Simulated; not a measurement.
# K on the Lu site in K₃LuF₆: how the atoms around it move

K on the Lu site in K₃LuF₆, a crystal with space group P2₁/c: charge state −2, in a supercell of 60 atoms. The atoms were relaxed with PBEsol.

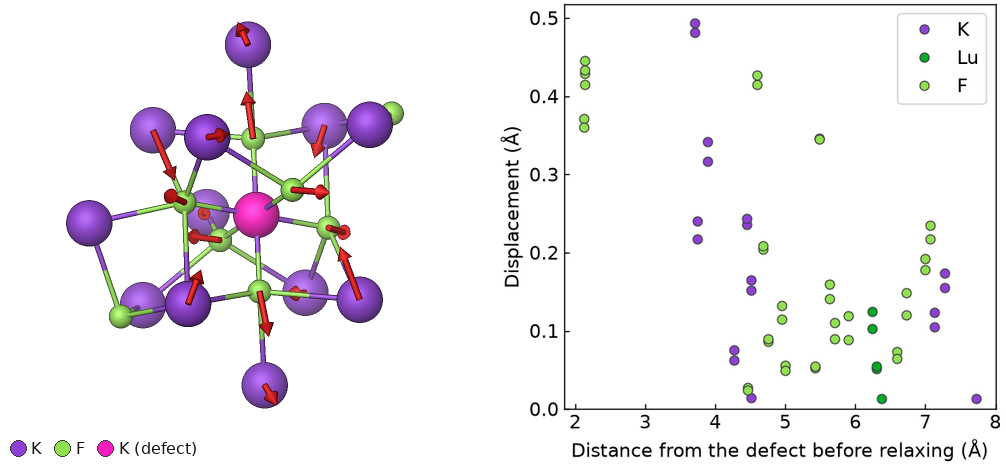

Left: the surroundings of the defect before relaxing, with arrows 3 times as long as the displacements. Right: how far each other atom moves.

The nearest neighbours of the K atom are six F. Their distance from it grows from 2.13 to 2.51 Å on average. They don't all do so alike: afterwards they lie between 2.44 and 2.55 Å away. The largest displacement of another atom is 0.49 Å; beyond 4.5 Å, half the shortest distance between a defect and its periodic image, no atom moves by more than 0.43 Å.

Run time: 2.5 min on 4 threads of Intel Xeon Platinum 8259CL at 2.50GHz (Skylake/Cascade Lake), shared host (relaxation of atoms, PBEsol, K19Lu5F36, 60 atoms, charge -2, k-mesh 1×1×1, cutoff 420 eV).
